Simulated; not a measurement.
# AgP2 (P2_1/c): the host for defect calculations, part 2 of 4

Before any defect goes in: AgP2 (P2_1/c) at rest, and how it screens a charge.

Plane-wave PAW DFT, PBEsol; relaxation of the host's cell and atoms; PAW set soft_1 (the session's first sound run).

So far: The starting structure; Host cell relaxation.

### Step 3. Dielectric tensors of the host

The response to a uniform electric field gives the electronic dielectric tensor.

This step: plane-wave PAW DFPT, PBEsol; dielectric tensors, Born charges and zone-centre modes of the host; PAW set soft_1.

eps/input.yaml reads:

```yaml
crystal:
  lattice:
    - [6.1430547817, 0.0, -0.0109560041]
    - [0.0, 5.0205422291, 0.0]
    - [-3.0975426379, 0.0, 7.1125505358]
  atoms:
    - { symbol: Ag, position: [0.8589837895, 0.0460144769, 0.0998920784] }
    - { symbol: Ag, position: [0.1410162105, 0.5460144769, 0.4001079216] }
    - { symbol: Ag, position: [0.1410162105, 0.9539855231, 0.9001079216] }
    - { symbol: Ag, position: [0.8589837895, 0.4539855231, 0.5998920784] }
    - { symbol: P, position: [0.5914467537, 0.402102303, 0.9181104035] }
    - { symbol: P, position: [0.4085532463, 0.902102303, 0.5818895965] }
    - { symbol: P, position: [0.4085532463, 0.597897697, 0.0818895965] }
    - { symbol: P, position: [0.5914467537, 0.097897697, 0.4181104035] }
    - { symbol: P, position: [0.7284088588, 0.7675154243, 0.3026203875] }
    - { symbol: P, position: [0.2715911412, 0.2675154243, 0.1973796125] }
    - { symbol: P, position: [0.2715911412, 0.2324845757, 0.6973796125] }
    - { symbol: P, position: [0.7284088588, 0.7324845757, 0.8026203875] }
basis:
  ecutwfc: 420
hamiltonian:
  xc: pbesol
  pseudopotentials: { kind: paw, paw: { folder: soft_1 }, xc_functional: pbe }
kpoints:
  mp_grid: { grid: [4, 5, 4] }
scf:
  occupations: { method: fixed }
  max_iter: 100
phonons:
  method: dfpt
  dielectric: true
  rigid_motions: translations
```

Command:

```console
dft run input.yaml --threads 4 --pin off --max-ram 15073MiB --backend cpu --events-out ev --progress --plain --runs-dir out
```

Numbers of over 12 decimals in the logs are rounded to 6 here.

Output:

```text
[...]
Crystal: 12 atoms, lattice volume = 219.191 Å³
Basis set: ecut = 420 eV, 4297 PW (Γ), exchange–correlation on 90×72×108 points (8 copies of the dense FFT grid, shifted against one another)
Bands: 70, of which v1, the nominal top of the filled ones, is band 58 counted from 1 (57 counted from 0)
Symmetry: 4 space group operations
k-points: 42 of 80 (irreducible under 1 space group operation, time reversal used)
[...]
SCF iter   1: F=—  HF=-36011.318843 eV  |F-HF|=—  |Δ(HF+E_count)|=         —  Δρ=4.99e-2  dr2=5.11e0  ethr=3.10e-3  ⟨swp⟩=6.0  Hψ=11279  notcnv=0  defer=394
[...]
SCF iter  11: F=-36010.023701 eV  HF=-36010.023701 eV  |F-HF|=2.18e-11  |Δ(HF+E_count)|=  1.31e-10  Δρ=8.85e-8  dr2=2.23e-11  ethr=1.00e-12  ⟨swp⟩=21.2  Hψ=24329  notcnv=0
SCF 1 converged in 11 iterations: F = -36010.023701 eV  dr2 = 2.23e-11
[...]
NSCF: frozen V_eff on 6 k-points
DFPT response loops at Γ: preconditioner auto → Resta (q_TF=auto, 2.454 Å⁻¹)  ε∞=9.9 (no band partly filled); β = 1.00, the filter's whole step (`scf.mixing.beta` (0.50) is not read by the response loops at its default; [...]
── the response to a field inside a basis, on 10×10×8 k-points: an SCF that follows is theirs, and a resumed run solves both again ──
Bands: 59, of which v1, the nominal top of the filled ones, is band 58 counted from 1 (57 counted from 0)
k-points: 200
[...]
Eigensolver: Dense (200 Hₖ)
SCF iter   1: F=—  HF=-36009.806945 eV  |F-HF|=—  |Δ(HF+E_count)|=         —  Δρ=4.05e-4  dr2=1.81e-4  ethr=1.00e-1
[...]
SCF iter   5: F=-36009.806954 eV  HF=-36009.806954 eV  |F-HF|=1.32e-8  |Δ(HF+E_count)|=   1.84e-7  Δρ=3.42e-6  dr2=3.29e-8  ethr=8.05e-10
SCF 1 converged in 5 iterations: F = -36009.806954 eV  dr2 = 3.29e-8
[...]
WARN: field response: ε∞ stands inside a basis, on 10×10×8 points; [...]
SCF converged after 11 iterations
Free energy (F): -36010.023701 eV
[...]
Internal energy: -36010.023701 eV  (E = F + TS)
E sigma→0 (E₀):  -36010.023701 eV
Fermi energy:    10.662203 eV
[...]
--- Band table (eV; the first three rows and the last of 42) ---
[...]
[... further k-points left out ...]
--- Phonons (Γ-DFPT): 9 representative perturbations + reference, on 42 of 80 k-points (Σ response iterations 36) ---
  k mesh reduced under 1 symmetry operation, with k and −k counted as one. Each operation leaves every solved perturbation unchanged. A smaller set is not considered because the run solves the response to a homogeneous field
  ASR residual: 3.453e-5 → 0.000e0 eV/Å²; symmetrization residual: 3.442e-6 eV/Å²
  ASR residual per site (eV/Å²): 1.23e-5 1.23e-5 1.23e-5 1.23e-5 3.45e-5 3.45e-5 3.45e-5 3.45e-5 2.32e-5 2.32e-5 2.32e-5 2.32e-5
  Γ frequencies (cm⁻¹): 0.00 0.00 0.00 56.38 60.21 67.34 70.29 75.72 83.69 86.09 114.67 118.57 122.34 127.70 153.42 164.31 193.94 205.87 248.60 249.55 252.29 265.13 270.27 275.67 284.16 294.45 392.47 401.11 425.62 425.91 426.97 432.36 434.98 441.90 450.47 [...]
  ε∞ (high-frequency dielectric tensor):
       14.676029     0.000000    -0.028438
        0.000000    16.759361    -0.000000
       -0.028438    -0.000000    15.660822
  ε⁰ (static dielectric tensor: ions relaxed, cell fixed):
       15.104546    -0.000000     0.000834
       -0.000000    17.796719    -0.000000
        0.000834    -0.000000    16.138271
  ε⁰ − ε∞ (ionic part):
        0.428517    -0.000000     0.029272
       -0.000000     1.037358    -0.000000
        0.029272    -0.000000     0.477448
  softest optical mode at Γ: 56.38 cm⁻¹; the repairs (sum rule, projections) moved no ω² at Γ by more than (1.30 cm⁻¹)²
  Born effective charges Z* (e; rows j = field, columns β = displacement):
    site 0:
         0.50715    0.07774    0.24006
         0.44034    0.49656    0.22117
         0.02902    0.09607    0.44568
    site 1:
         0.50715   -0.07774    0.24006
        -0.44034    0.49656   -0.22117
         0.02902   -0.09607    0.44568
    site 2:
         0.50715    0.07774    0.24006
         0.44034    0.49656    0.22117
         0.02902    0.09607    0.44568
    site 3:
         0.50715   -0.07774    0.24006
        -0.44034    0.49656   -0.22117
         0.02902   -0.09607    0.44568
    site 4:
         0.07881    0.46551   -0.42553
         0.36254    0.56790   -0.13878
        -0.37190   -0.19791    0.23166
    site 5:
         0.07881   -0.46551   -0.42553
        -0.36254    0.56790    0.13878
        -0.37190    0.19791    0.23166
    site 6:
         0.07881    0.46551   -0.42553
         0.36254    0.56790   -0.13878
        -0.37190   -0.19791    0.23166
    site 7:
         0.07881   -0.46551   -0.42553
        -0.36254    0.56790    0.13878
        -0.37190    0.19791    0.23166
    site 8:
        -0.58596    0.06771    0.18547
        -0.30987   -1.06446   -0.21744
         0.34288   -0.05225   -0.67735
    site 9:
        -0.58596   -0.06771    0.18547
         0.30987   -1.06446    0.21744
         0.34288    0.05225   -0.67735
    site 10:
        -0.58596    0.06771    0.18547
[...]
site 11:
[...]
Z* charge neutrality: 2.178e-2 e pre-enforcement
  solved inside a basis spanned on kpoints, on 10×10×8 k-points transformed towards the longest dipole: ε∞ is read to err by 8.1e-2, Z* by 3.2e-2 e (field_mesh: kpoints solves on kpoints); Z* is corrected for what the basis lacks
  optical modes at Γ without the LO–TO term, one row a degenerate level:
      ω (cm⁻¹)  modes    IR ((D/Å)²/amu)
[...]
optical modes at Γ + LO–TO along q̂ = [1.0000, 0.0000, 0.0000]:
      ω (cm⁻¹)  modes    IR ((D/Å)²/amu)
[...]
optical modes at Γ + LO–TO along q̂ = [0.0000, 1.0000, 0.0000]:
      ω (cm⁻¹)  modes    IR ((D/Å)²/amu)
[...]
optical modes at Γ + LO–TO along q̂ = [0.0000, 0.0000, 1.0000]:
      ω (cm⁻¹)  modes    IR ((D/Å)²/amu)
[...]
284.16      1             1.2021
        294.45      1             0.0000
        392.47      1             0.0865
        401.11      1             0.0000
        425.91      1             0.0000
        426.58      1             2.9011
        426.97      1             0.0000
        432.36      1             3.5218
        434.98      1             0.0000
        441.90      1             0.0000
        450.48      1             0.0469
        468.13      1             0.0000
```

Wall time 9.2 min (4 threads of Arm Neoverse V1, shared host); peak memory 4.1 GiB; 36 min of CPU time.

Electronic dielectric tensor:

```
14.68  0.00 -0.03
 0.00 16.76  0.00
-0.03  0.00 15.66
```

Static dielectric tensor:

```
15.10  0.00  0.00
 0.00 17.80  0.00
 0.00  0.00 16.14
```

The principal values of the electronic dielectric tensor are 14.68, 15.66 and 16.76. The principal values of the static dielectric tensor are 15.10, 16.14 and 17.80.

### Step 4. Primitive cell on a dense mesh

A dense mesh gives the host's converged energy, against which the supercell's sampling is tested.

This step: plane-wave PAW DFT, PBEsol; single point of the host's primitive cell on a dense mesh; PAW set soft_1.

dense/input.yaml, as its differences from eps/input.yaml of step 3:

```diff
@@ -20,2 +20,3 @@
   ecutwfc: 420
+  xc_grid: 2
 hamiltonian:
@@ -24,9 +25,5 @@
 kpoints:
-  mp_grid: { grid: [4, 5, 4] }
+  mp_grid: { grid: [5, 6, 4] }
 scf:
-  occupations: { method: fixed }
-  max_iter: 100
-phonons:
-  method: dfpt
-  dielectric: true
-  rigid_motions: translations
+  occupations: { method: fermi_dirac, width: 0.01 }
+  max_iter: 80
```

Output:

```text
[...]
Crystal: 12 atoms, lattice volume = 219.191 Å³
Basis set: ecut = 420 eV, 4297 PW (Γ), exchange–correlation on 90×72×108 points (8 copies of the dense FFT grid, shifted against one another)
Bands: 70, of which v1, the nominal top of the filled ones, is band 58 counted from 1 (57 counted from 0)
Symmetry: 4 space group operations
[...]
k-points: 44 of 120
[...]
SCF iter   1: F=—  HF=-36011.320907 eV  |F-HF|=—  |Δ(HF+E_count)|=         —  Δρ=4.98e-2  dr2=5.06e0  ethr=3.10e-3  ⟨swp⟩=8.8  Hψ=14583  notcnv=0  defer=16
[...]
SCF iter   5: F=—  HF=-36010.027959 eV  |F-HF|=—  |Δ(HF+E_count)|=   1.11e-4  Δρ=4.13e-4  dr2=4.34e-4  ethr=7.08e-6  ⟨swp⟩=3.0  Hψ=5095  notcnv=0  defer=102
automatic band count: iteration 5 solves 67 bands in place of 70: the levels show a gap, and the empty bands left out lie too high to hold charge; the band table lists the bands solved (type scf.n_extra_bands for more)
SCF iter   6: F=—  HF=-36010.028127 eV  |F-HF|=—  |Δ(HF+E_count)|=   1.68e-4  Δρ=1.20e-4  dr2=3.28e-5  ethr=3.74e-7  ⟨swp⟩=2.0  Hψ=4657  notcnv=0  defer=102
[...]
SCF iter   8: F=-36010.028219 eV  HF=-36010.028219 eV  |F-HF|=1.56e-8  |Δ(HF+E_count)|=   6.96e-7  Δρ=5.22e-6  dr2=1.11e-7  ethr=1.89e-10  ⟨swp⟩=3.4  Hψ=7562  notcnv=0
SCF 1 converged in 8 iterations: F = -36010.028219 eV  dr2 = 1.11e-7
[...]
SCF converged after 8 iterations
Free energy (F): -36010.028219 eV
[...]
Internal energy: -36010.028219 eV  (E = F + TS)
E sigma→0 (E₀):  -36010.028219 eV
Fermi energy:    10.954001 eV
[...]
```

Elapsed: 8.1 s, on 4 threads; peak memory 0.89 GiB; 31 s of CPU time.

### Step 5. Self-consistent run

This step: plane-wave PAW DFT, PBEsol; single point of the defect-free supercell, a test of its k-points; PAW set soft_1.

System of this step: AgP2 (P2_1/c). It takes space group P2_1/c (No. 14, monoclinic). The conventional cell has a = 6.143 Å, b = 5.021 Å, c = 7.758 Å, α = 90.00°, β = 113.64°, γ = 90.00°. Nearest to Ag lie 4 P at 2.46 to 2.64 Å. Nearest to P lie 3 P at 2.20 to 2.23 Å and 1 Ag at 2.46 Å. P has 2 P at 2.20 to 2.21 Å and 3 Ag at 2.47 to 2.64 Å nearest. Farther neighbours are not listed.

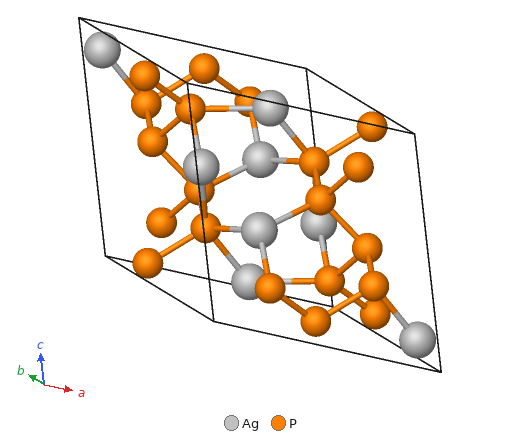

The cell of this step (silver light grey, phosphorus orange). Some periodic images of atoms are drawn too.

pristine.sampling/input.yaml reads:

```yaml
crystal:
  lattice:
    - [6.1430547817, 5.0205422291, -0.0109560041]
    - [-6.1430547817, 5.0205422291, 0.0109560041]
    - [-3.0975426379, 0.0, 7.1125505358]
  atoms:
    - { symbol: Ag, position: [0.4524991332, 0.5935153437, 0.0998920784] }
    - { symbol: Ag, position: [0.9524991332, 0.0935153437, 0.0998920784] }
    - { symbol: Ag, position: [0.3435153437, 0.2024991332, 0.4001079216] }
    - { symbol: Ag, position: [0.8435153437, 0.7024991332, 0.4001079216] }
    - { symbol: Ag, position: [0.0475008668, 0.9064846563, 0.9001079216] }
    - { symbol: Ag, position: [0.5475008668, 0.4064846563, 0.9001079216] }
    - { symbol: Ag, position: [0.1564846563, 0.2975008668, 0.5998920784] }
    - { symbol: Ag, position: [0.6564846563, 0.7975008668, 0.5998920784] }
    - { symbol: P, position: [0.4967745283, 0.9053277747, 0.9181104035] }
    - { symbol: P, position: [0.9967745283, 0.4053277747, 0.9181104035] }
    - { symbol: P, position: [0.1553277747, 0.7467745283, 0.5818895965] }
    - { symbol: P, position: [0.6553277747, 0.2467745283, 0.5818895965] }
    - { symbol: P, position: [0.0032254717, 0.5946722253, 0.0818895965] }
    - { symbol: P, position: [0.5032254717, 0.0946722253, 0.0818895965] }
    - { symbol: P, position: [0.3446722253, 0.7532254717, 0.4181104035] }
    - { symbol: P, position: [0.8446722253, 0.2532254717, 0.4181104035] }
    - { symbol: P, position: [0.2479621415, 0.5195532828, 0.3026203875] }
    - { symbol: P, position: [0.7479621415, 0.0195532828, 0.3026203875] }
    - { symbol: P, position: [0.2695532828, 0.9979621415, 0.1973796125] }
    - { symbol: P, position: [0.7695532828, 0.4979621415, 0.1973796125] }
    - { symbol: P, position: [0.2520378585, 0.9804467172, 0.6973796125] }
    - { symbol: P, position: [0.7520378585, 0.4804467172, 0.6973796125] }
    - { symbol: P, position: [0.2304467172, 0.5020378585, 0.8026203875] }
    - { symbol: P, position: [0.7304467172, 0.0020378585, 0.8026203875] }
basis:
  ecutwfc: 420
  xc_grid: 2
hamiltonian:
  xc: pbesol
  pseudopotentials: { kind: paw, paw: { folder: soft_1 }, xc_functional: pbe }
kpoints:
  mp_grid: { grid: [1, 1, 1], shift: [0.25, 0.25, 0.25] }
scf:
  occupations: { method: fermi_dirac, width: 0.01 }
  max_iter: 80
```

Output:

```text
[...]
Crystal: 24 atoms, lattice volume = 438.382 Å³
Basis set: ecut = 420 eV, 8585 PW (Γ), exchange–correlation on 108×108×108 points (8 copies of the dense FFT grid, shifted against one another)
Bands: 140, of which v1, the nominal top of the filled ones, is band 116 counted from 1 (115 counted from 0)
Symmetry: 4 space group operations
k-points: 1
[...]
SCF iter   1: F=—  HF=-72023.025109 eV  |F-HF|=—  |Δ(HF+E_count)|=         —  Δρ=4.98e-2  dr2=1.03e1  ethr=3.10e-3  ⟨swp⟩=8.0  Hψ=628  notcnv=0  defer=5
[...]
SCF iter   9: F=-72020.430239 eV  HF=-72020.430239 eV  |F-HF|=1.21e-8  |Δ(HF+E_count)|=   1.00e-6  Δρ=4.39e-6  dr2=1.61e-7  ethr=1.89e-10  ⟨swp⟩=3.0  Hψ=320  notcnv=0
SCF 1 converged in 9 iterations: F = -72020.430239 eV  dr2 = 1.61e-7
[...]
SCF converged after 9 iterations
Free energy (F): -72020.430239 eV
[...]
Internal energy: -72020.430239 eV  (E = F + TS)
E sigma→0 (E₀):  -72020.430239 eV
Fermi energy:    10.841455 eV
[...]
```

Wall time 1.8 s (4 threads); peak memory 0.63 GiB.

Numbers from this step:

```yaml
energy_over_dense_mesh: -0.01558 eV/atom
```

[end of part 2 of 4]

[Logs are printed without paths, hosts, clocks, repeated set-up lines and the standing remarks that a program may print on its own settings, such as how far it seeks lower states.]

[Hosts, paths, dates, database ids (printed as entryN), source tags and the programs' standing remarks are cut or masked in the printed files.]

[Runs of the host that timed out are not shown.]

[For some hosts the program warned that the k-mesh of the response run may be too coarse for force constants and the static dielectric constant; such warnings are not always shown.]
